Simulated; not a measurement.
**[CrO3S]2- (CrSO3 (-2)): inputs that go wrong**

Aim: try 2 inputs for [CrO3S]2- (CrSO3 (-2)) as typed, read how each ends, and find what has to change.

Computed with an electronic-structure code, Gaussian basis. Level: the settings change from run to run.

**1. The geometry**

An earlier r2SCAN-D4/def2-SVPD relaxation fixed the geometry.

5 atoms, charge -2, spin multiplicity 1.

Atoms are counted from 1 here; the program's logs count them from 0.

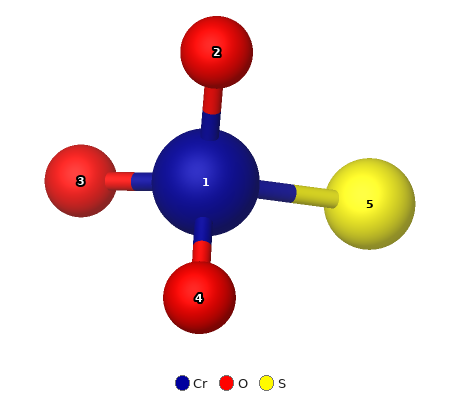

The structure; chromium blue, oxygen red, sulfur yellow; atoms are numbered from 1 in the order of the file.

Coordinates:

```xyz
5
charge -2, multiplicity 1
Cr    0.0557    0.0959    0.0396
O     0.0645    0.0727    1.6643
O     1.5833    0.1003   -0.5146
O    -0.7184    1.4256   -0.4833
S    -0.9850   -1.6944   -0.7060
```

**2. Input 1**

in.yaml reads:

```yaml
crystal:
  periodic: [false, false, false]
  atoms:
    - {symbol: Cr, position_ang: [0.055685, 0.095891, 0.039584]}
    - {symbol: O, position_ang: [0.064451, 0.072680, 1.664339]}
    - {symbol: O, position_ang: [-0.668436, 1.425550, -0.183342]}
    - {symbol: O, position_ang: [-0.718436, 1.425550, -0.483342]}
    - {symbol: S, position_ang: [-0.985024, -1.694371, -0.706029]}
basis:
  gaussian: {orbitals: def2-TZVPP}
total_charge: -2
hamiltonian: {xc: {name: SPW92}}
scf: {lower_state_search: full}
```

Started as:

```
> dft run in.yaml --threads 4 --pin off --events-out ev --progress --plain --max-ram 3916MiB
```

Log:

```text
Functional definition: SPW92
  name "SPW92"
  cite "Dirac, Proc. Camb. Phil. Soc. 26, 376 (1930) doi:10.1017/S0305004100016108"
  cite "Slater, Phys. Rev. 81, 385 (1951) doi:10.1103/PhysRev.81.385"
  cite "Perdew & Wang, Phys. Rev. B 45, 13244 (1992) doi:10.1103/PhysRevB.45.13244"
  exchange = slater_x
  correlation = pw_c
1156 factors; their error is unknown
mean field evaluation 1: about -44525.3111 eV, gradient 1.3e2 eV
mean field evaluation 2: about -44114.6873 eV, gradient 4.5e2 eV
mean field evaluation 4: about -44379.9388 eV, gradient 3.5e2 eV
mean field evaluation 8: about -44552.6923 eV, gradient 3.4e1 eV
mean field evaluation 16: about -44556.2897 eV, gradient 7.8e-4 eV
mean field evaluation 32: about -44549.2189 eV, gradient 3.4e1 eV
mean field evaluation 64: about -44551.8716 eV, gradient 1.7e1 eV
mean field evaluation 96: about -44556.2177 eV, gradient 5.3e0 eV
mean field evaluation 128: about -44530.0732 eV, gradient 3.8e1 eV
mean field evaluation 160: about -44555.7507 eV, gradient 5.9e0 eV
mean field evaluation 192: about -44556.1547 eV, gradient 4.7e-1 eV
a density is far from that of the atoms, so the factors are made again for it
1414 factors; integrals over basis functions are off by at most 6.7e-4 eV
mean field -44556.28918161 eV, -1637.4134260867 hartree, gradient 2.5e-5 eV, S^2 0.000000; 0 other end points of the search recorded, 0 dependent functions left out
reference -44556.28921536 eV, -1637.4134273270 hartree; 33, 33 occupied and 166, 166 virtual orbitals, 1414 factors
Total energy: -44556.28921536 eV, -1637.4134273270 hartree
```

Wall time 36 s (4 threads of Arm Neoverse V1, shared host).

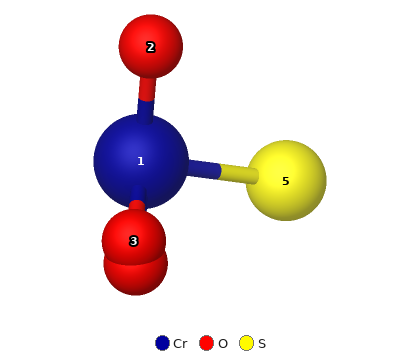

The geometry of this input.

**Diagnosis.** It ended without an error, which proves nothing about the input. One atom was put on top of another. The shortest distance is 0.30 Å (O3–O4), against 1.62 Å in the relaxed molecule. Its energy is no property of the relaxed molecule. Cure: restore the atom's position.

**3. Input 2**

in.yaml reads:

```yaml
crystal:
  periodic: [false, false, false]
  atoms:
    - {symbol: Cr, position_ang: [0.055685, 0.095891, 0.039584]}
    - {symbol: O, position_ang: [0.064451, 0.072680, 1.664339]}
    - {symbol: O, position_ang: [1.583316, 0.100261, -0.514552]}
    - {symbol: O, position_ang: [-0.718436, 1.425550, -0.483342]}
    - {symbol: S, position_ang: [-0.985024, -1.694371, -0.706029]}
basis:
  gaussian: {orbitals: cc-pVTZ, nuclear_model: gaussian}
total_charge: -2
magnetization: {spin_polarized: true, initial_magnetization: 1}
hamiltonian: {xc: {name: wB97X-V}}
scf: {omitted_lower_state_checks: [starts]}
output: {forces: true}
```

The command is unchanged.

Log:

```text
Error: a molecule whose nuclei and cores have a total charge of 64 cannot have a net charge of -2 together with 1 unpaired electrons
```

Wall time 0.05 s (4 threads of Arm Neoverse V1, shared host).

What is wrong: Refused before any calculation. The number of unpaired electrons doesn't fit the electron count. Fix: make charge and initial_magnetization agree: an even electron count takes an even number of unpaired electrons.

**4. How the tries ended**

| input | level | ended | cause | time |
| --- | --- | --- | --- | --- |
| 1 | SPW92/def2-TZVPP | converged | one atom was put on top of another | 36 s |
| 2 | wB97X-V/cc-pVTZ | refused | the number of unpaired electrons doesn't fit the electron count | 0.05 s |

In words: 1 converged, 1 refused. A refusal costs next to no computing time. The dangerous case is the input that converges on a wrong geometry, charge, spin, basis or grid: often only a look at the input shows it.

A small anion of this charge may not be bound in the gas phase; the finite basis can hold electrons that would leave.
